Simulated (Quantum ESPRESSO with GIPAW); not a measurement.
# How 177Hf shifts follow the surroundings

All values are calculated: GIPAW with PBEsol, plane-wave PAW files from pslibrary 1.0.0 recipes, without spin-orbit coupling and without the macroscopic shape term, which differs by a few ppm between crystals (Quantum ESPRESSO with GIPAW, a patched development version). 

Some cells are computed entries of the Materials Project and may be hypothetical forms.

One Hf site from each crystal (a cation's neighbours lie within 1.2 to 1.3 times its shortest bond, with room for larger anions, an anion's are the cations that count it, and covalent partners count by their radii):

| crystal | space group | surroundings | neighbours | mean bond (Å) | σ_iso (ppm) | span (ppm) |
| --- | --- | --- | --- | --- | --- | --- |
| HfO2 | Fm-3m | HfO8 | 8 | 2.157 | 5363 | 0 |
| HfO2 | Pnma | HfO9 | 9 | 2.229 | 5048 | 483 |
| HfO2 | P2_12_12 | HfO7 | 7 | 2.146 | 4943 | 863 |
| HfO2 | Pbca | HfO7 | 7 | 2.143 | 4926 | 425 |
| HfO2 | P4_2/mnm | HfO6 | 6 | 2.079 | 4905 | 682 |
| SrHfO3 | I4/mcm | HfO6 | 6 | 2.065 | 4569 | 27 |

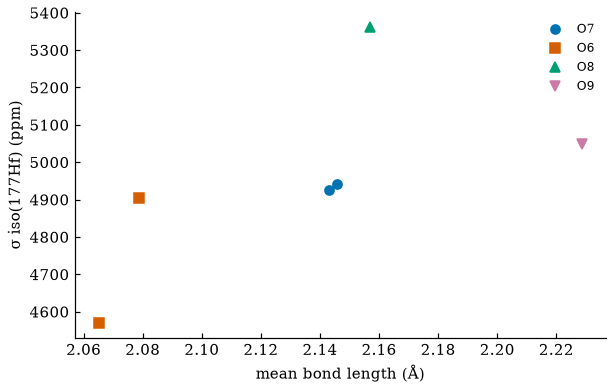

σ_iso against mean bond length, by kind of first shell.

Ranges by kind of site: O7: 4926 to 4943 ppm (2 sites); O6: 4569 to 4905 ppm (2 sites).

Among the sites bound to O alone, mean σ_iso rises by 197 ppm as the coordination number goes from 6 to 7.

**Question.** Estimate the values for two more sites:

| crystal | space group | surroundings | neighbours | mean bond (Å) |
| --- | --- | --- | --- | --- |
| HfSiO4 | I4_1/amd | HfO8 | 8 | 2.177 |
| HfO2 | P4_2/nmc | HfO8 | 8 | 2.212 |

Calculated:

| crystal | space group | surroundings | neighbours | mean bond (Å) | σ_iso (ppm) | span (ppm) |
| --- | --- | --- | --- | --- | --- | --- |
| HfSiO4 | I4_1/amd | HfO8 | 8 | 2.177 | 5282 | 604 |
| HfO2 | P4_2/nmc | HfO8 | 8 | 2.212 | 4978 | 437 |

HfSiO4 (I4_1/amd) differs by 80 ppm from the one listed site of the same kind. HfO2 (P4_2/nmc) differs by 384 ppm from the one listed site of the same kind.

Measured cost of this study's runs, whether or not they are used above (PBEsol, cutoff 55 Ry), on shared hosts:

| program | run | formula | atoms | k-mesh | hardware | runs | wall time |
| --- | --- | --- | --- | --- | --- | --- | --- |
| Quantum ESPRESSO's pw.x | SCF | HfO2 | 12 | 4×4×4 to 4×7×4 | 4 MPI ranks of Arm Neoverse V1 | 2 | 98 s to 2.2 min each |
| Quantum ESPRESSO's gipaw.x | NMR shieldings | HfO2 | 12 | 4×4×4 to 4×7×4 | 4 MPI ranks of Arm Neoverse V1 | 2 | 10 to 19 min each |
| Quantum ESPRESSO's pw.x | SCF | HfSiO4 | 12 | 4×4×4 | 8 MPI ranks of Arm Neoverse V2 | 1 | 77 s |
| Quantum ESPRESSO's gipaw.x | NMR shieldings | HfSiO4 | 12 | 4×4×4 | 8 MPI ranks of Arm Neoverse V2 | 1 | 7.3 min |
| Quantum ESPRESSO's pw.x | SCF | HfO2 | 3 | 7×7×7 | 4 MPI ranks of Arm Neoverse V2 | 1 | 11 s |
| Quantum ESPRESSO's gipaw.x | NMR shieldings | HfO2 | 3 | 7×7×7 | 4 MPI ranks of Arm Neoverse V2 | 1 | 37 s |
| Quantum ESPRESSO's pw.x | SCF | HfO2 | 6 | 4×4×6 | 4 MPI ranks of Arm Neoverse V1 | 1 | 84 s |
| Quantum ESPRESSO's gipaw.x | NMR shieldings | HfO2 | 6 | 4×4×6 | 4 MPI ranks of Arm Neoverse V1 | 1 | 6.3 min |
| Quantum ESPRESSO | SCF | HfO2 | 6 | 5×5×4 | 4 MPI ranks of Arm Neoverse V2 | 1 | 28 s |
| Quantum ESPRESSO's gipaw.x | NMR shieldings | HfO2 | 6 | 5×5×4 | 4 MPI ranks of Arm Neoverse V2 | 1 | 93 s |
| Quantum ESPRESSO's pw.x | SCF | HfO2 | 24 | 4×2×4 | 4 MPI ranks of Arm Neoverse V2 | 1 | 3.3 min |
| Quantum ESPRESSO's gipaw.x | NMR shieldings | HfO2 | 24 | 4×2×4 | 4 MPI ranks of Arm Neoverse V2 | 1 | 26 min |
| Quantum ESPRESSO | SCF | SrHfO3 | 10 | 5×5×5 | 4 MPI ranks of Arm Neoverse V2 | 1 | 3.7 min |
| Quantum ESPRESSO's gipaw.x | NMR shieldings | SrHfO3 | 10 | 5×5×5 | 4 MPI ranks of Arm Neoverse V2 | 1 | 20 min |

Each time is that of one step. Some steps read the files of earlier runs, which need not all be listed here.

[Hosts, paths, dates, database ids (printed as entryN), source tags and the programs' standing remarks are cut or masked in the printed files.]

[This study's Quantum ESPRESSO runs used a patched development version (8.0dev).]
